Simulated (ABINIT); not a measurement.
**BaS (Fm-3m): G0W0 in ABINIT against the k mesh**

Wanted: the cheapest k mesh that holds the gap of BaS (Fm-3m).

Main program and level: ABINIT 10.8.3; LDA and many-body steps on it, plane waves.

### Step 1. The structure

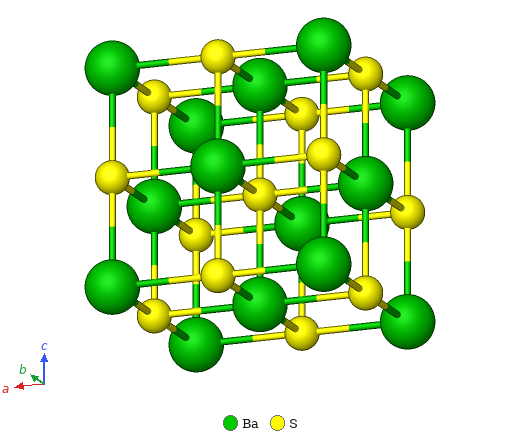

Start, viewed from a free direction; barium green, sulfur yellow. This picture shows the conventional cell, with its axes. Some periodic images of atoms are drawn too.

The cell and positions come from the Crystallography Open Database and are kept as given unless a step says otherwise. Spin-orbit coupling is left out unless a step names it.

### Step 2. Empty states on the mesh, 4×4×4 mesh, 121 bands

This step: ABINIT 10.8.3; DFT, LDA, plane waves, norm-conserving pseudopotentials.

The sums over transitions need many empty states on a uniform mesh; this step solves for them.

Input file run.abi:

```
acell 3*1.0 Angstrom
rprim 
  0.000000000000 3.193750000000 3.193750000000
  3.193750000000 0.000000000000 3.193750000000
  3.193750000000 3.193750000000 0.000000000000
ntypat 2
znucl 56 16
natom 2
typat 1 2
xred 
  0.000000000000 0.000000000000 0.000000000000
  0.500000000000 0.500000000000 0.500000000000
pp_dirpath "pseudos"
pseudos "Ba.upf, S.upf"
ecut 21
ngkpt 4 4 4
nshiftk 1
shiftk 0 0 0
kptopt 1
chksymbreak 0
irdden 1
istwfk *1
nband 121
prtvol 0
optdriver 6
gwr_task "HDIAGO"
paral_kgb 0
occopt 1
indata_prefix "in"
outdata_prefix "out"
tmpdata_prefix "tmp"
```

Launch:

```console
$ OMP_NUM_THREADS=1 mpirun -n 4 abinit run.abi > log
```

Numbers of over 12 decimals in the logs are rounded to 6 here.

Output:

```text
.Version 10.8.3 of ABINIT. v10.8.2 released Aug 2026.

 Symmetries : space group Fm -3 m (#225); Bravais cF (face-center cubic)
[... echo of the input left out ...]
== DATASET  1 ==================================================================
-   mpi_nproc: 4, omp_nthreads: 1 (-1 if OMP is not activated)

--- !DatasetInfo
iteration_state: {dtset: 1, }
dimensions: {natom: 2, nkpt: 8, mband: 121, nsppol: 1, nspinor: 1, nspden: 1, mpw: 2085, }
cutoff_energies: {ecut:  21.0, pawecutdg:  -1.0, }
[...]
Indirect band gap semiconductor
 Fundamental gap:     1.948 (eV)
   VBM:     3.496 (eV) at k: [ 0.0000E+00,  0.0000E+00,  0.0000E+00]
   CBM:     5.444 (eV) at k: [ 5.0000E-01,  5.0000E-01,  0.0000E+00]
 Direct gap:         2.079 (eV) at k: [ 5.0000E-01,  5.0000E-01,  0.0000E+00]

== END DATASET(S) ==============================================================
================================================================================

 -outvars: echo values of variables after computation  --------
           etotal      0.0000000000E+00
            nband         121
             nkpt           8
          spgroup         225
 [... the other variables as echoed above ...]

 Calculation completed.
```

The job ended after 14 s (4 MPI ranks of Arm Neoverse V2, shared host; peak memory 1.1 GiB).

This step gave:

| Quantity | Value |
| --- | --- |
| gap | 1.948 eV |
| k of the valence top | 0, 0, 0 |
| k of the conduction bottom | 0.5, 0.5, 0 |
| least direct gap | 2.079 eV |
| k points computed | 8 |
| lowest point of the top converged band, above the valence top | 70.2807 eV |

On this mesh the gap is 1.948 eV.

The density comes from a self-consistent run that is not shown.

### Step 3. Empty states on the mesh, 2×2×2 mesh, 38 bands

Edit run.abi of step 2 so:

```diff
@@ -15,3 +15,3 @@
 ecut 21
-ngkpt 4 4 4
+ngkpt 2 2 2
 nshiftk 1
@@ -20,10 +20,10 @@
 chksymbreak 0
+iscf -2
 irdden 1
 istwfk *1
-nband 121
+nband 38
+nbdbuf 4
+tolwfr 1e-09
+nstep 60
 prtvol 0
-optdriver 6
-gwr_task "HDIAGO"
-paral_kgb 0
-occopt 1
 indata_prefix "in"
```

Output:

```text
.Version 10.8.3 of ABINIT. v10.8.2 released Aug 2026.

 Symmetries : space group Fm -3 m (#225); Bravais cF (face-center cubic)
[... echo of the input left out ...]
== DATASET  1 ==================================================================
-   mpi_nproc: 4, omp_nthreads: 1 (-1 if OMP is not activated)
-    --> not optimal distribution: autoparal keyword recommended in input file <--

--- !DatasetInfo
iteration_state: {dtset: 1, }
dimensions: {natom: 2, nkpt: 3, mband: 38, nsppol: 1, nspinor: 1, nspden: 1, mpw: 2085, }
cutoff_energies: {ecut:  21.0, pawecutdg:  -1.0, }
[...]
0.67085    0.67085    0.73392    0.73392    0.73392    0.80778    0.80778    0.84745
   0.84745    0.84745    0.86338    0.86338    0.86338    0.92592    0.93166    0.93166
   1.04231    1.04231    1.04231    1.14706    1.17717    1.17717
 prteigrs : prtvol=0 or 1, do not print more k-points.

== END DATASET(S) ==============================================================
================================================================================

 -outvars: echo values of variables after computation  --------
            nband          38
             nkpt           3
          spgroup         225
 [... the other variables as echoed above ...]

 Calculation completed.
```

Run time: 2.7 s. Hardware: 4 MPI ranks; peak memory 0.07 GiB; 11 s of CPU time.

This step gave:

- gap: 1.948 eV
- k of the valence top: 0, 0, 0
- k of the conduction bottom: 0.5, 0.5, 0
- least direct gap: 2.079 eV
- k points computed: 3
- lowest point of the top converged band, above the valence top: 24.87 eV

On this mesh the gap is 1.948 eV.

### Step 4. Empty states on the mesh, 6×6×6 mesh, 38 bands

Edit run.abi of step 3 so:

```diff
@@ -15,3 +15,3 @@
 ecut 21
-ngkpt 2 2 2
+ngkpt 6 6 6
 nshiftk 1
```

Output:

```text
.Version 10.8.3 of ABINIT. v10.8.2 released Aug 2026.

 Symmetries : space group Fm -3 m (#225); Bravais cF (face-center cubic)
[... echo of the input left out ...]
== DATASET  1 ==================================================================
-   mpi_nproc: 4, omp_nthreads: 1 (-1 if OMP is not activated)

--- !DatasetInfo
iteration_state: {dtset: 1, }
dimensions: {natom: 2, nkpt: 16, mband: 38, nsppol: 1, nspinor: 1, nspden: 1, mpw: 2085, }
cutoff_energies: {ecut:  21.0, pawecutdg:  -1.0, }
[...]
0.67085    0.67085    0.73392    0.73392    0.73392    0.80778    0.80778    0.84745
   0.84745    0.84745    0.86338    0.86338    0.86338    0.92592    0.93166    0.93166
   1.04231    1.04231    1.04231    1.14706    1.17717    1.17717
 prteigrs : prtvol=0 or 1, do not print more k-points.

== END DATASET(S) ==============================================================
================================================================================

 -outvars: echo values of variables after computation  --------
            nband          38
             nkpt          16
          spgroup         225
 [... the other variables as echoed above ...]

 Calculation completed.
```

Wall time 5.9 s (4 MPI ranks); peak memory 0.26 GiB; 23 s of CPU time.

Numbers from this step:

```
gap                                                           : 1.948 eV
k of the valence top                                          : 0, 0, 0
k of the conduction bottom                                    : 0.5, 0.5, 0
least direct gap                                              : 2.079 eV
k points computed                                             : 16
lowest point of the top converged band, above the valence top : 24.47 eV
```

On this mesh the gap is 1.948 eV.

### Step 5. Screening, 2×2×2 mesh, 34 bands, screening to 106.1 eV

The RPA dielectric matrix is built and inverted for each q.

This step: RPA screening on LDA, plane waves, norm-conserving pseudopotentials.

Edit run.abi of step 4 so:

```diff
@@ -15,3 +15,3 @@
 ecut 21
-ngkpt 6 6 6
+ngkpt 2 2 2
 nshiftk 1
@@ -20,10 +20,11 @@
 chksymbreak 0
-iscf -2
-irdden 1
 istwfk *1
-nband 38
-nbdbuf 4
-tolwfr 1e-09
-nstep 60
-prtvol 0
+occopt 1
+irdwfk 1
+optdriver 3
+nband 34
+ecuteps 3.9
+inclvkb 2
+awtr 1
+symchi 1
 indata_prefix "in"
```

Output:

```text
.Version 10.8.3 of ABINIT. v10.8.2 released Aug 2026.

 Symmetries : space group Fm -3 m (#225); Bravais cF (face-center cubic)
[... echo of the input left out ...]
== DATASET  1 ==================================================================
-   mpi_nproc: 4, omp_nthreads: 1 (-1 if OMP is not activated)

--- !DatasetInfo
iteration_state: {dtset: 1, }
dimensions: {natom: 2, nkpt: 3, mband: 34, nsppol: 1, nspinor: 1, nspden: 1, mpw: 2085, }
cutoff_energies: {ecut:  21.0, pawecutdg:  -1.0, }
electrons: {nelect:   1.60000000E+01, charge:   0.00000000E+00, occopt:   1.00000000E+00, tsmear:   1.00000000E-02, }

 SCREENING: Calculation of the susceptibility and dielectric matrices

 Based on a program developped by R.W. Godby, V. Olevano, G. Onida, and L. Reining.
 Incorporated in ABINIT by V. Olevano, G.-M. Rignanese, and M. Torrent.
.Using double precision arithmetic ; gwpc =  8

[... cell and pseudopotentials left out ...]
--------------------------------------------------------------------------------

 ==== K-mesh for the wavefunctions ====
 Number of points in the irreducible wedge :     3
[... list of points left out ...]
 Together with 48 symmetry operations and time-reversal symmetry
 yields     8 points in the full Brillouin Zone.

 ==== Q-mesh for the screening function ====
 Number of points in the irreducible wedge :     3
[... list of points left out ...]
 Together with 48 symmetry operations and time-reversal symmetry
 yields     8 points in the full Brillouin Zone.

 setmesh: FFT mesh size selected  =    25x   25x   25
          total number of points  =        15625

 vcoul_init : cutoff-mode = AUXILIARY_FUNCTION
 q-points for optical limit:   1
     1)      0.000010    0.000020    0.000030

- screening: taking advantage of time-reversal symmetry
- Maximum band index for partially occupied states nbvw = 8
- Remaining bands to be divided among processors   nbcw = 26
- Number of bands treated by each node ~6

 Number of electrons calculated from density =   16.0000; Expected =   16.0000
 average of density, n =  0.036391
 r_s =    1.8720
 omega_plasma =   18.4014 [eV]

 calculating chi0 at frequencies [eV] :
  1    0.000000E+00    0.000000E+00
  2    0.000000E+00    1.840140E+01

--------------------------------------------------------------------------------
  q-point number  1        q = ( 0.000000, 0.000000, 0.000000) [r.l.u.]
--------------------------------------------------------------------------------
[... chi0 elements left out ...]
 For q-point:  0.000010 0.000020 0.000030
  dielectric constant =   8.8907
  dielectric constant without local fields =  10.4886

  Average fulfillment of the sum rule on Im[epsilon] for q-point    1 :     51.89  [%]
[... wings left out ...]
  q-point number  2        q = ( 0.500000, 0.000000, 0.000000) [r.l.u.]
--------------------------------------------------------------------------------
[... chi0 elements left out ...]
  Average fulfillment of the sum rule on Im[epsilon] for q-point    2 :     69.51  [%]

 [... 1 further q-points ...]
```

Wall time 2 s (4 MPI ranks); peak memory 0.09 GiB.

This step gave:

| Quantity | Value |
| --- | --- |
| ε∞ with local fields, on this mesh, along the program's q direction | 8.891 |
| the same without local fields | 10.49 |
| plasma frequency | 18.40 eV |
| plane waves in the screening matrix | 169 |

Local fields lower ε∞ by 15 %. On a Γ-centred mesh this coarse the value itself is usually too large, while a short band sum pulls it down.

### Step 6. 2×2×2

This step: G0W0 on LDA, plane waves, norm-conserving pseudopotentials.

Edit run.abi of step 5 so:

```diff
@@ -23,8 +23,17 @@
 irdwfk 1
-optdriver 3
+optdriver 4
 nband 34
+gwcalctyp 0
+ecutsigx 21
+symsigma 1
+nkptgw 2
+kptgw 
+  0.0000000000 0.0000000000 0.0000000000
+  0.5000000000 0.5000000000 0.0000000000
+bdgw 
+  6 12
+  7 10
 ecuteps 3.9
-inclvkb 2
-awtr 1
-symchi 1
+irdscr 1
+ppmodel 1
 indata_prefix "in"
```

Output:

```text
.Version 10.8.3 of ABINIT. v10.8.2 released Aug 2026.

 Symmetries : space group Fm -3 m (#225); Bravais cF (face-center cubic)
[... echo of the input left out ...]
== DATASET  1 ==================================================================
-   mpi_nproc: 4, omp_nthreads: 1 (-1 if OMP is not activated)

--- !DatasetInfo
iteration_state: {dtset: 1, }
dimensions: {natom: 2, nkpt: 3, mband: 34, nsppol: 1, nspinor: 1, nspden: 1, mpw: 2085, }
cutoff_energies: {ecut:  21.0, pawecutdg:  -1.0, }
electrons: {nelect:   1.60000000E+01, charge:   0.00000000E+00, occopt:   1.00000000E+00, tsmear:   1.00000000E-02, }

 SIGMA: Calculation of the GW corrections

 Based on a program developped by R.W. Godby, V. Olevano, G. Onida, and L. Reining.
 Incorporated in ABINIT by V. Olevano, G.-M. Rignanese, and M. Torrent.
.Using double precision arithmetic ; gwpc =  8

[... cell and pseudopotentials left out ...]
--------------------------------------------------------------------------------

 ==== K-mesh for the wavefunctions ====
 Number of points in the irreducible wedge :     3
[... list of points left out ...]
 Together with 48 symmetry operations and time-reversal symmetry
 yields     8 points in the full Brillouin Zone.

 ==== Q-mesh for screening function ====
 Number of points in the irreducible wedge :     3
[... list of points left out ...]
 Together with 48 symmetry operations and time-reversal symmetry
 yields     8 points in the full Brillouin Zone.

 vcoul_init : cutoff-mode = AUXILIARY_FUNCTION
 q-points for optical limit:   1
     1)      0.000010    0.000020    0.000030
 setmesh: FFT mesh size selected  =    36x   36x   36
          total number of points  =        46656

 Number of electrons calculated from density =   16.0000; Expected =   16.0000
 average of density, n =  0.036391
 r_s =    1.8720
 omega_plasma =   18.4014 [eV]

 === KS Band Gaps ===
  >>>> For spin  1
   Minimum direct gap =   2.0788 [eV], located at k-point      :   0.5000  0.5000  0.0000
   Fundamental gap    =   1.9480 [eV], Top of valence bands at :   0.0000  0.0000  0.0000
                                       Bottom of conduction at :   0.5000  0.5000  0.0000
 SIGMA fundamental parameters:
 PLASMON POLE MODEL  1
 number of plane-waves for SigmaX                 2085
 number of plane-waves for SigmaC and W            169
 number of plane-waves for wavefunctions          2085
 number of bands                                    34
 number of independent spin polarizations            1
 number of spinorial components                      1
 number of k-points in IBZ                           3
 number of q-points in IBZ                           3
 number of symmetry operations                      48
 number of k-points in BZ                            8
 number of q-points in BZ                            8
 number of frequencies for dSigma/dE                 9
 frequency step for dSigma/dE [eV]                0.25
 number of omega for Sigma on real axis              0
 max omega for Sigma on real axis  [eV]           0.00
 zcut for avoiding poles [eV]                     0.10

 EPSILON^-1 parameters (SCR file):
 dimension of the eps^-1 matrix on file            169
 dimension of the eps^-1 matrix used               169
 number of plane-waves for wavefunctions          2085
 number of bands                                    34
 number of q-points in IBZ                           3
 number of frequencies                               2
 number of real frequencies                          1
 number of imag frequencies                          1

 matrix elements of self-energy operator (all in [eV])

 Perturbative Calculation

--- !SelfEnergy_ee
iteration_state: {dtset: 1, }
kpoint     : [   0.000,    0.000,    0.000, ]
spin       : 1
KS_gap     :    3.322
QP_gap     :    4.463
Delta_QP_KS:    1.141
data: !SigmaeeData |
     Band     E0 <VxcDFT>   SigX SigC(E0)      Z dSigC/dE  Sig(E)    E-E0       E
        6   3.496 -12.571 -15.506   2.835   0.775  -0.290 -12.648  -0.077   3.419
        7   3.496 -12.571 -15.506   2.835   0.775  -0.290 -12.648  -0.077   3.419
        8   3.496 -12.571 -15.506   2.835   0.775  -0.290 -12.648  -0.077   3.419
        9   6.819  -8.377  -3.687  -3.395   0.821  -0.218  -7.314   1.064   7.882
       10   7.243  -9.148  -4.272  -3.245   0.823  -0.216  -7.807   1.341   8.585
       11   7.243  -9.148  -4.272  -3.245   0.823  -0.216  -7.807   1.341   8.585
       12   7.243  -9.148  -4.272  -3.245   0.823  -0.216  -7.807   1.341   8.585

--- !SelfEnergy_ee
iteration_state: {dtset: 1, }
kpoint     : [   0.500,    0.500,    0.000, ]
spin       : 1
KS_gap     :    2.079
QP_gap     :    3.243
Delta_QP_KS:    1.164
data: !SigmaeeData |
     Band     E0 <VxcDFT>   SigX SigC(E0)      Z dSigC/dE  Sig(E)    E-E0       E
        7   3.366 -12.500 -15.401   2.793   0.776  -0.288 -12.584  -0.084   3.282
        8   3.366 -12.500 -15.401   2.793   0.776  -0.288 -12.584  -0.084   3.282
        9   5.444  -8.244  -3.823  -3.112   0.825  -0.212  -7.164   1.080   6.524
       10   9.358 -10.010  -4.736  -3.449   0.819  -0.221  -8.515   1.495  10.853

== END DATASET(S) ==============================================================
================================================================================

 -outvars: echo values of variables after computation  --------
           etotal      0.0000000000E+00
            nband          34
             nkpt           3
          spgroup         225
 [... the other variables as echoed above ...]

 Calculation completed.
```

The job ended after 2.3 s (4 MPI ranks; peak memory 0.11 GiB).

Numbers from this step:

```yaml
g0w0_gap_on_the_points_computed: 3.105 eV
starting_gap_on_the_mesh: 1.948 eV
k_of_the_valence_top: 0, 0, 0
k_of_the_conduction_bottom: 0.5, 0.5, 0
z_at_the_valence_top: 0.775
z_at_the_conduction_bottom: 0.825
least_direct_g0w0_gap_on_the_computed_points: 3.242 eV
```

### Step 7. Screening, 4×4×4 mesh, 34 bands, screening to 106.1 eV

This step: RPA screening on LDA, plane waves, norm-conserving pseudopotentials.

Edit run.abi of step 6 so:

```diff
@@ -15,3 +15,3 @@
 ecut 21
-ngkpt 2 2 2
+ngkpt 4 4 4
 nshiftk 1
@@ -23,17 +23,8 @@
 irdwfk 1
-optdriver 4
+optdriver 3
 nband 34
-gwcalctyp 0
-ecutsigx 21
-symsigma 1
-nkptgw 2
-kptgw 
-  0.0000000000 0.0000000000 0.0000000000
-  0.5000000000 0.5000000000 0.0000000000
-bdgw 
-  6 12
-  7 10
 ecuteps 3.9
-irdscr 1
-ppmodel 1
+inclvkb 2
+awtr 1
+symchi 1
 indata_prefix "in"
```

Output:

```text
.Version 10.8.3 of ABINIT. v10.8.2 released Aug 2026.

 Symmetries : space group Fm -3 m (#225); Bravais cF (face-center cubic)
[... echo of the input left out ...]
== DATASET  1 ==================================================================
-   mpi_nproc: 4, omp_nthreads: 1 (-1 if OMP is not activated)

--- !DatasetInfo
iteration_state: {dtset: 1, }
dimensions: {natom: 2, nkpt: 8, mband: 34, nsppol: 1, nspinor: 1, nspden: 1, mpw: 2085, }
cutoff_energies: {ecut:  21.0, pawecutdg:  -1.0, }
electrons: {nelect:   1.60000000E+01, charge:   0.00000000E+00, occopt:   1.00000000E+00, tsmear:   1.00000000E-02, }

 SCREENING: Calculation of the susceptibility and dielectric matrices

 Based on a program developped by R.W. Godby, V. Olevano, G. Onida, and L. Reining.
 Incorporated in ABINIT by V. Olevano, G.-M. Rignanese, and M. Torrent.
.Using double precision arithmetic ; gwpc =  8

[... cell and pseudopotentials left out ...]
--------------------------------------------------------------------------------

 ==== K-mesh for the wavefunctions ====
 Number of points in the irreducible wedge :     8
[... list of points left out ...]
 Together with 48 symmetry operations and time-reversal symmetry
 yields    64 points in the full Brillouin Zone.

 ==== Q-mesh for the screening function ====
 Number of points in the irreducible wedge :     8
[... list of points left out ...]
 Together with 48 symmetry operations and time-reversal symmetry
 yields    64 points in the full Brillouin Zone.

 setmesh: FFT mesh size selected  =    25x   25x   25
          total number of points  =        15625

 vcoul_init : cutoff-mode = AUXILIARY_FUNCTION
 q-points for optical limit:   1
     1)      0.000010    0.000020    0.000030

- screening: taking advantage of time-reversal symmetry
- Maximum band index for partially occupied states nbvw = 8
- Remaining bands to be divided among processors   nbcw = 26
- Number of bands treated by each node ~6

 Number of electrons calculated from density =   16.0000; Expected =   16.0000
 average of density, n =  0.036391
 r_s =    1.8720
 omega_plasma =   18.4014 [eV]

 calculating chi0 at frequencies [eV] :
  1    0.000000E+00    0.000000E+00
  2    0.000000E+00    1.840140E+01

--------------------------------------------------------------------------------
  q-point number  1        q = ( 0.000000, 0.000000, 0.000000) [r.l.u.]
--------------------------------------------------------------------------------
[... chi0 elements left out ...]
 For q-point:  0.000010 0.000020 0.000030
  dielectric constant =   5.1187
  dielectric constant without local fields =   6.0170

  Average fulfillment of the sum rule on Im[epsilon] for q-point    1 :     52.22  [%]
[... wings left out ...]
  q-point number  2        q = ( 0.250000, 0.000000, 0.000000) [r.l.u.]
--------------------------------------------------------------------------------
[... chi0 elements left out ...]
  Average fulfillment of the sum rule on Im[epsilon] for q-point    2 :     80.40  [%]

 [... 6 further q-points ...]
```

Elapsed: 4 s, on 4 MPI ranks; peak memory 0.42 GiB; 16 s of CPU time.

This step gave:

```yaml
eps_infinity_with_local_fields_on_this_mesh_along_the_program_s_q_direction: 5.119
the_same_without_local_fields: 6.017
plasma_frequency: 18.40 eV
plane_waves_in_the_screening_matrix: 169
```

(Continued in part 2 of 2.)

[Paths, hosts, dates, memory and timing lines, banners, echoed tables and standing remarks are left out of the program output.]

[Logs are printed without paths, hosts, clocks, repeated set-up lines and the standing remarks that a program may print on its own settings, such as how far it seeks lower states.]

[Runs of the session that timed out or met a known fault of the program may be left out.]

[Hosts, paths, dates, database ids (printed as entryN), source tags and the programs' standing remarks are cut or masked in the printed files.]

[G0W0 gaps are taken among the corrected bands and points alone; a level outside them can change the order at an edge.]

[Where the unnamed code stands beside ABINIT at settings called matched, ABINIT's density can come from a denser mesh and the files from another edition; pairs whose starting gaps differed by over 0.03 eV were left out, so agreement reads better than it is.]
